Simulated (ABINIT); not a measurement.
## SnSe2 (P-3m1): one start, several treatments of the self-energy

Wanted: the gap of SnSe2 (P-3m1) under several approximations, with cost.

Method: PBE and many-body steps on it, plane waves, in ABINIT 10.8.3.

**What was measured.**

- Gap 1.21 ± 0.04 eV: quasiparticle gap from STS band edges on large flat area; scanning tunneling spectroscopy, log dI/dV edge fit; 77.6 K; bulk crystal (n-type SnSe2 region of partially converted crystal) (“Lateral heterostructures formed by thermally converting n-type SnSe2 to p-type SnSe”, 2018, arxiv:1804.01202).

- Gap 1 eV: indirect gap from optical absorption (approximate); optical absorption; bulk crystal (quoted in “Lateral heterostructures formed by thermally converting n-type SnSe2 to p-type SnSe”, 2018, arxiv:1804.01202).

- Gap 1.207 eV: direct band-edge excitonic transition; piezoreflectance; 300 K; bulk crystal (CVT-grown single crystal) (“Temperature Dependent Excitonic Transition Energy and Enhanced Electron-Phonon Coupling in Layered Ternary SnS2-xSex Semiconductors with Fully Tunable Stoichiometry”, 2021, pmc:8069899).

## 1. The structure

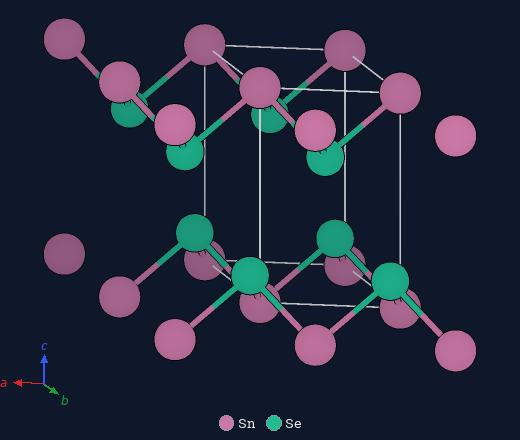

The starting structure, seen from a free direction (tin pink, selenium teal). 2×2×1 cells are drawn. Bonds to atoms that aren't drawn are left out. Some periodic images of atoms are drawn too.

Coordinates:

```cif
data_structure
_symmetry_space_group_name_H-M 'P 1'
_symmetry_Int_Tables_number 1
_cell_length_a 3.8110
_cell_length_b 3.8110
_cell_length_c 6.1360
_cell_angle_alpha 90.000
_cell_angle_beta 90.000
_cell_angle_gamma 120.000
_cell_volume 77.18
loop_
_atom_site_label
_atom_site_type_symbol
_atom_site_fract_x
_atom_site_fract_y
_atom_site_fract_z
_atom_site_occupancy
Sn1 Sn 0.00000 0.00000 0.00000 1
Se2 Se 0.33333 0.66667 0.24900 1
Se3 Se 0.66667 0.33333 0.75100 1
```

The cell and positions come from the Crystallography Open Database and are kept as given unless a step says otherwise.

## 2. Empty states on the mesh, 3×3×2 mesh, 291 bands

This step: ABINIT 10.8.3; DFT, PBE, plane waves, norm-conserving pseudopotentials.

The sums over transitions need many empty states on a uniform mesh; this step solves for them.

Contents of run.abi:

```
acell 3*1.0 Angstrom
rprim 
  3.810999999987 0.000000000003 0.000000000000
  -1.905499999996 3.300422813810 0.000000000000
  0.000000000000 0.000000000000 6.136000000000
ntypat 2
znucl 50 34
natom 3
typat 1 2 2
xred 
  0.000000000000 0.000000000000 0.000000000000
  0.333333333333 0.666666666667 0.249000000000
  0.666666666667 0.333333333333 0.751000000000
pp_dirpath "pseudos"
pseudos "Sn.upf, Se.upf"
ecut 48
ngkpt 3 3 2
nshiftk 1
shiftk 0 0 0
kptopt 1
chksymbreak 0
iscf -2
irdden 1
istwfk *1
nband 291
nbdbuf 26
tolwfr 1e-09
nstep 60
prtvol 0
indata_prefix "in"
outdata_prefix "out"
tmpdata_prefix "tmp"
```

Command:

```
> OMP_NUM_THREADS=1 mpirun -n 6 abinit run.abi > log
```

Numbers of over 12 decimals in the logs are rounded to 6 here.

The log of the run:

```text
.Version 10.8.3 of ABINIT. v10.8.2 released Aug 2026.

 Symmetries : space group P-3 m 1 (#164); Bravais hP (primitive hexag.)
[... echo of the input left out ...]
== DATASET  1 ==================================================================
-   mpi_nproc: 6, omp_nthreads: 1 (-1 if OMP is not activated)

--- !DatasetInfo
iteration_state: {dtset: 1, }
dimensions: {natom: 3, nkpt: 6, mband: 291, nsppol: 1, nspinor: 1, nspden: 1, mpw: 8305, }
cutoff_energies: {ecut:  48.0, pawecutdg:  -1.0, }
[...]
4.35004    4.35038    4.35038    4.35909    4.35909    4.43254    4.43254    4.44915
   4.48222    4.48735    4.48736    4.50070    4.50472    4.50474    4.55178    4.57330
   4.57703    4.57977    4.59357
 prteigrs : prtvol=0 or 1, do not print more k-points.

== END DATASET(S) ==============================================================
================================================================================

 -outvars: echo values of variables after computation  --------
            nband         291
             nkpt           6
          spgroup         164
 [... the other variables as echoed above ...]

 Calculation completed.
```

The job ended after 2.5 min (6 MPI ranks of Arm Neoverse V2, shared host; peak memory 0.74 GiB).

Numbers from this step:

| Quantity | Value |
| --- | --- |
| gap | 1.100 eV |
| k of the valence top | 0, 0, 0 |
| k of the conduction bottom | 0, 0, 0 |
| least direct gap | 1.100 eV |
| k points computed | 6 |
| lowest point of the top converged band, above the valence top | 109.4249 eV |

On this mesh the gap is 1.100 eV.

The density comes from a self-consistent run that is not shown.

## 3. Screening, 3×3×2 mesh, 265 bands, screening to 190.5 eV

The RPA dielectric matrix is built and inverted for each q.

This step: RPA screening on PBE, plane waves, norm-conserving pseudopotentials.

run.abi: that of step 2 with these lines changed.

```diff
@@ -21,10 +21,11 @@
 chksymbreak 0
-iscf -2
-irdden 1
 istwfk *1
-nband 291
-nbdbuf 26
-tolwfr 1e-09
-nstep 60
-prtvol 0
+occopt 1
+irdwfk 1
+optdriver 3
+nband 265
+ecuteps 7
+inclvkb 2
+awtr 1
+symchi 1
 indata_prefix "in"
```

Command:

```
> OMP_NUM_THREADS=1 mpirun -n 8 abinit run.abi > log
```

The log of the run:

```text
.Version 10.8.3 of ABINIT. v10.8.2 released Aug 2026.

 Symmetries : space group P-3 m 1 (#164); Bravais hP (primitive hexag.)
[... echo of the input left out ...]
== DATASET  1 ==================================================================
-   mpi_nproc: 8, omp_nthreads: 1 (-1 if OMP is not activated)

--- !DatasetInfo
iteration_state: {dtset: 1, }
dimensions: {natom: 3, nkpt: 6, mband: 265, nsppol: 1, nspinor: 1, nspden: 1, mpw: 8305, }
cutoff_energies: {ecut:  48.0, pawecutdg:  -1.0, }
electrons: {nelect:   7.00000000E+01, charge:   0.00000000E+00, occopt:   1.00000000E+00, tsmear:   1.00000000E-02, }

 SCREENING: Calculation of the susceptibility and dielectric matrices

 Based on a program developped by R.W. Godby, V. Olevano, G. Onida, and L. Reining.
 Incorporated in ABINIT by V. Olevano, G.-M. Rignanese, and M. Torrent.
.Using double precision arithmetic ; gwpc =  8

[... cell and pseudopotentials left out ...]
--------------------------------------------------------------------------------

 ==== K-mesh for the wavefunctions ====
 Number of points in the irreducible wedge :     6
[... list of points left out ...]
 Together with 12 symmetry operations and time-reversal symmetry
 yields    18 points in the full Brillouin Zone.

 ==== Q-mesh for the screening function ====
 Number of points in the irreducible wedge :     6
[... list of points left out ...]
 Together with 12 symmetry operations and time-reversal symmetry
 yields    18 points in the full Brillouin Zone.

 setmesh: FFT mesh size selected  =    27x   27x   50
          total number of points  =        36450

 vcoul_init : cutoff-mode = AUXILIARY_FUNCTION
 q-points for optical limit:   1
     1)      0.000010    0.000020    0.000030

- screening: taking advantage of time-reversal symmetry
- Maximum band index for partially occupied states nbvw = 35
- Remaining bands to be divided among processors   nbcw = 230
- Number of bands treated by each node ~28

 Number of electrons calculated from density =   70.0000; Expected =   70.0000
 average of density, n =  0.134403
 r_s =    1.2111
 omega_plasma =   35.3638 [eV]

 calculating chi0 at frequencies [eV] :
  1    0.000000E+00    0.000000E+00
  2    0.000000E+00    3.536384E+01

--------------------------------------------------------------------------------
  q-point number  1        q = ( 0.000000, 0.000000, 0.000000) [r.l.u.]
--------------------------------------------------------------------------------
[... chi0 elements left out ...]
 For q-point:  0.000010 0.000020 0.000030
  dielectric constant =  19.5707
  dielectric constant without local fields =  22.2874

  Average fulfillment of the sum rule on Im[epsilon] for q-point    1 :     54.69  [%]
[... wings left out ...]
  q-point number  2        q = ( 0.333333, 0.000000, 0.000000) [r.l.u.]
--------------------------------------------------------------------------------
[... chi0 elements left out ...]
  Average fulfillment of the sum rule on Im[epsilon] for q-point    2 :     57.45  [%]

 [... 4 further q-points ...]
```

Elapsed: 2 min, on 8 MPI ranks; peak memory 2.9 GiB; 16 min of CPU time.

This step gave:

```yaml
eps_infinity_with_local_fields_on_this_mesh_along_the_program_s_q_direction: 19.57
the_same_without_local_fields: 22.29
plasma_frequency: 35.36 eV
plane_waves_in_the_screening_matrix: 463
```

Local fields lower ε∞ by 12 %. On a Γ-centred mesh this coarse the value itself is usually too large, while a short band sum pulls it down.

## 4. G0W0, Godby-Needs plasmon pole

The self-energy is evaluated for the states that the input lists, and the levels follow from it, in one-shot runs by the linearised quasiparticle equation.

This step: G0W0 on PBE, plane waves, norm-conserving pseudopotentials.

run.abi: that of step 3 with these lines changed.

```diff
@@ -24,8 +24,15 @@
 irdwfk 1
-optdriver 3
+optdriver 4
 nband 265
+gwcalctyp 0
+ecutsigx 48
+symsigma 1
+nkptgw 1
+kptgw 
+  0.0000000000 0.0000000000 0.0000000000
+bdgw 
+  33 37
 ecuteps 7
-inclvkb 2
-awtr 1
-symchi 1
+irdscr 1
+ppmodel 1
 indata_prefix "in"
```

The log of the run:

```text
.Version 10.8.3 of ABINIT. v10.8.2 released Aug 2026.

 Symmetries : space group P-3 m 1 (#164); Bravais hP (primitive hexag.)
[... echo of the input left out ...]
== DATASET  1 ==================================================================
-   mpi_nproc: 8, omp_nthreads: 1 (-1 if OMP is not activated)

--- !DatasetInfo
iteration_state: {dtset: 1, }
dimensions: {natom: 3, nkpt: 6, mband: 265, nsppol: 1, nspinor: 1, nspden: 1, mpw: 8305, }
cutoff_energies: {ecut:  48.0, pawecutdg:  -1.0, }
electrons: {nelect:   7.00000000E+01, charge:   0.00000000E+00, occopt:   1.00000000E+00, tsmear:   1.00000000E-02, }

 SIGMA: Calculation of the GW corrections

 Based on a program developped by R.W. Godby, V. Olevano, G. Onida, and L. Reining.
 Incorporated in ABINIT by V. Olevano, G.-M. Rignanese, and M. Torrent.
.Using double precision arithmetic ; gwpc =  8

[... cell and pseudopotentials left out ...]
--------------------------------------------------------------------------------

 ==== K-mesh for the wavefunctions ====
 Number of points in the irreducible wedge :     6
[... list of points left out ...]
 Together with 12 symmetry operations and time-reversal symmetry
 yields    18 points in the full Brillouin Zone.

 ==== Q-mesh for screening function ====
 Number of points in the irreducible wedge :     6
[... list of points left out ...]
 Together with 12 symmetry operations and time-reversal symmetry
 yields    18 points in the full Brillouin Zone.

 vcoul_init : cutoff-mode = AUXILIARY_FUNCTION
 q-points for optical limit:   1
     1)      0.000010    0.000020    0.000030
 setmesh: FFT mesh size selected  =    40x   40x   75
          total number of points  =       120000

 Number of electrons calculated from density =   70.0000; Expected =   70.0000
 average of density, n =  0.134403
 r_s =    1.2111
 omega_plasma =   35.3638 [eV]

 === KS Band Gaps ===
  >>>> For spin  1
   Minimum direct gap =   1.0998 [eV], located at k-point      :   0.0000  0.0000  0.0000
   Fundamental gap    =   1.0998 [eV], Top of valence bands at :   0.0000  0.0000  0.0000
                                       Bottom of conduction at :   0.0000  0.0000  0.0000
 SIGMA fundamental parameters:
 PLASMON POLE MODEL  1
 number of plane-waves for SigmaX                 8305
 number of plane-waves for SigmaC and W            463
 number of plane-waves for wavefunctions          8305
 number of bands                                   265
 number of independent spin polarizations            1
 number of spinorial components                      1
 number of k-points in IBZ                           6
 number of q-points in IBZ                           6
 number of symmetry operations                      12
 number of k-points in BZ                           18
 number of q-points in BZ                           18
 number of frequencies for dSigma/dE                 9
 frequency step for dSigma/dE [eV]                0.25
 number of omega for Sigma on real axis              0
 max omega for Sigma on real axis  [eV]           0.00
 zcut for avoiding poles [eV]                     0.10

 EPSILON^-1 parameters (SCR file):
 dimension of the eps^-1 matrix on file            463
 dimension of the eps^-1 matrix used               463
 number of plane-waves for wavefunctions          8305
 number of bands                                   265
 number of q-points in IBZ                           6
 number of frequencies                               2
 number of real frequencies                          1
 number of imag frequencies                          1

 matrix elements of self-energy operator (all in [eV])

 Perturbative Calculation

--- !SelfEnergy_ee
iteration_state: {dtset: 1, }
kpoint     : [   0.000,    0.000,    0.000, ]
spin       : 1
KS_gap     :    1.100
QP_gap     :    1.701
Delta_QP_KS:    0.601
data: !SigmaeeData |
     Band     E0 <VxcDFT>   SigX SigC(E0)      Z dSigC/dE  Sig(E)    E-E0       E
       33   5.249 -14.622 -16.811   1.690   0.789  -0.268 -15.015  -0.393   4.856
       34   5.249 -14.622 -16.811   1.690   0.789  -0.268 -15.015  -0.393   4.856
       35   5.637 -14.683 -16.739   1.542   0.792  -0.263 -15.090  -0.407   5.230
       36   6.737 -13.871 -10.050  -3.582   0.808  -0.237 -13.677   0.194   6.930
       37   8.603 -11.502  -7.047  -4.323   0.813  -0.229 -11.395   0.107   8.710

== END DATASET(S) ==============================================================
================================================================================

 -outvars: echo values of variables after computation  --------
           etotal      0.0000000000E+00
            nband         265
             nkpt           6
          spgroup         164
 [... the other variables as echoed above ...]

 Calculation completed.
```

Run time: 12 s. Hardware: 8 MPI ranks; peak memory 2.4 GiB.

This step gave:

```yaml
g0w0_gap_on_the_points_computed: 1.700 eV
starting_gap_on_the_mesh: 1.100 eV
k_of_the_valence_top: 0, 0, 0
k_of_the_conduction_bottom: 0, 0, 0
z_at_the_valence_top: 0.792
z_at_the_conduction_bottom: 0.808
least_direct_g0w0_gap_on_the_computed_points: 1.700 eV
```

The gap on the mesh goes from 1.10 eV to 1.70 eV, a correction of +0.60 eV.

## 5. G0W0, Hybertsen-Louie plasmon pole

run.abi: that of step 4 with these lines changed.

```diff
@@ -36,3 +36,3 @@
 irdscr 1
-ppmodel 1
+ppmodel 2
 indata_prefix "in"
```

The log of the run:

```text
.Version 10.8.3 of ABINIT. v10.8.2 released Aug 2026.

 Symmetries : space group P-3 m 1 (#164); Bravais hP (primitive hexag.)
[... echo of the input left out ...]
== DATASET  1 ==================================================================
-   mpi_nproc: 8, omp_nthreads: 1 (-1 if OMP is not activated)

--- !DatasetInfo
iteration_state: {dtset: 1, }
dimensions: {natom: 3, nkpt: 6, mband: 265, nsppol: 1, nspinor: 1, nspden: 1, mpw: 8305, }
cutoff_energies: {ecut:  48.0, pawecutdg:  -1.0, }
electrons: {nelect:   7.00000000E+01, charge:   0.00000000E+00, occopt:   1.00000000E+00, tsmear:   1.00000000E-02, }

 SIGMA: Calculation of the GW corrections

 Based on a program developped by R.W. Godby, V. Olevano, G. Onida, and L. Reining.
 Incorporated in ABINIT by V. Olevano, G.-M. Rignanese, and M. Torrent.
.Using double precision arithmetic ; gwpc =  8

[... cell and pseudopotentials left out ...]
--------------------------------------------------------------------------------

 ==== K-mesh for the wavefunctions ====
 Number of points in the irreducible wedge :     6
[... list of points left out ...]
 Together with 12 symmetry operations and time-reversal symmetry
 yields    18 points in the full Brillouin Zone.

 ==== Q-mesh for screening function ====
 Number of points in the irreducible wedge :     6
[... list of points left out ...]
 Together with 12 symmetry operations and time-reversal symmetry
 yields    18 points in the full Brillouin Zone.

 vcoul_init : cutoff-mode = AUXILIARY_FUNCTION
 q-points for optical limit:   1
     1)      0.000010    0.000020    0.000030
 setmesh: FFT mesh size selected  =    40x   40x   75
          total number of points  =       120000

 Number of electrons calculated from density =   70.0000; Expected =   70.0000
[...]
number of q-points in IBZ                           6
 number of symmetry operations                      12
 number of k-points in BZ                           18
 number of q-points in BZ                           18
 number of frequencies for dSigma/dE                 9
 frequency step for dSigma/dE [eV]                0.25
 number of omega for Sigma on real axis              0
 max omega for Sigma on real axis  [eV]           0.00
 zcut for avoiding poles [eV]                     0.10

 EPSILON^-1 parameters (SCR file):
 dimension of the eps^-1 matrix on file            463
 dimension of the eps^-1 matrix used               463
 number of plane-waves for wavefunctions          8305
 number of bands                                   265
 number of q-points in IBZ                           6
 number of frequencies                               2
 number of real frequencies                          1
 number of imag frequencies                          1

 matrix elements of self-energy operator (all in [eV])

 Perturbative Calculation

--- !SelfEnergy_ee
iteration_state: {dtset: 1, }
kpoint     : [   0.000,    0.000,    0.000, ]
spin       : 1
KS_gap     :    1.100
QP_gap     :    1.800
Delta_QP_KS:    0.701
data: !SigmaeeData |
     Band     E0 <VxcDFT>   SigX SigC(E0)      Z dSigC/dE  Sig(E)    E-E0       E
       33   5.249 -14.622 -16.811   1.027   0.867  -0.153 -15.630  -1.008   4.241
       34   5.249 -14.622 -16.811   1.027   0.867  -0.153 -15.630  -1.009   4.241
       35   5.637 -14.683 -16.739   0.857   0.868  -0.152 -15.724  -1.041   4.595
       36   6.737 -13.871 -10.050  -4.211   0.875  -0.143 -14.212  -0.341   6.396
       37   8.603 -11.502  -7.047  -4.864   0.878  -0.139 -11.862  -0.359   8.244

== END DATASET(S) ==============================================================
================================================================================

 -outvars: echo values of variables after computation  --------
           etotal      0.0000000000E+00
            nband         265
             nkpt           6
          spgroup         164
 [... the other variables as echoed above ...]

 Calculation completed.
```

Wall time 12 s (8 MPI ranks); peak memory 2.3 GiB.

This step gave:

```yaml
g0w0_gap_on_the_points_computed: 1.801 eV
starting_gap_on_the_mesh: 1.100 eV
k_of_the_valence_top: 0, 0, 0
k_of_the_conduction_bottom: 0, 0, 0
z_at_the_valence_top: 0.868
z_at_the_conduction_bottom: 0.875
least_direct_g0w0_gap_on_the_computed_points: 1.801 eV
```

Against G0W0 in ABINIT (3×3×2 mesh, 265 bands, screening to 190.5 eV, Godby-Needs plasmon pole), the gap moves by +0.101 eV.

## 6. G0W0, von der Linden-Horsch plasmon pole

run.abi: that of step 5 with these lines changed.

```diff
@@ -36,3 +36,3 @@
 irdscr 1
-ppmodel 2
+ppmodel 3
 indata_prefix "in"
```

The log of the run:

```text
.Version 10.8.3 of ABINIT. v10.8.2 released Aug 2026.

 Symmetries : space group P-3 m 1 (#164); Bravais hP (primitive hexag.)
[... echo of the input left out ...]
== DATASET  1 ==================================================================
-   mpi_nproc: 8, omp_nthreads: 1 (-1 if OMP is not activated)

--- !DatasetInfo
iteration_state: {dtset: 1, }
dimensions: {natom: 3, nkpt: 6, mband: 265, nsppol: 1, nspinor: 1, nspden: 1, mpw: 8305, }
cutoff_energies: {ecut:  48.0, pawecutdg:  -1.0, }
[...]
35   5.637 -14.683 -16.739   0.808   0.868  -0.152 -15.766  -1.083   4.553
       36   6.737 -13.871 -10.050  -4.265   0.882  -0.134 -14.262  -0.391   6.346
       37   8.603 -11.502  -7.047  -5.004   0.889  -0.125 -11.990  -0.488   8.115

== END DATASET(S) ==============================================================
================================================================================

 -outvars: echo values of variables after computation  --------
           etotal      0.0000000000E+00
            nband         265
             nkpt           6
          spgroup         164
 [... the other variables as echoed above ...]

 Calculation completed.
```

Elapsed: 11 s, on 8 MPI ranks; peak memory 1.8 GiB.

Numbers from this step:

```yaml
g0w0_gap_on_the_points_computed: 1.793 eV
starting_gap_on_the_mesh: 1.100 eV
k_of_the_valence_top: 0, 0, 0
k_of_the_conduction_bottom: 0, 0, 0
least_direct_g0w0_gap_on_the_computed_points: 1.793 eV
```

Against G0W0 in ABINIT (3×3×2 mesh, 265 bands, screening to 190.5 eV, Godby-Needs plasmon pole), the gap moves by +0.093 eV.

(Part 1 of 2 ends here.)

[Paths, hosts, dates, memory and timing lines, banners, echoed tables and standing remarks are left out of the program output.]

[Logs are printed without paths, hosts, clocks, repeated set-up lines and the standing remarks that a program may print on its own settings, such as how far it seeks lower states.]

[Runs of the session that timed out or met a known fault of the program may be left out.]

[Hosts, paths, dates, database ids (printed as entryN), source tags and the programs' standing remarks are cut or masked in the printed files.]

[G0W0 gaps are taken among the corrected bands and points alone; a level outside them can change the order at an edge.]

[Where the unnamed code stands beside ABINIT at settings called matched, ABINIT's density can come from a denser mesh and the files from another edition; pairs whose starting gaps differed by over 0.03 eV were left out, so agreement reads better than it is.]
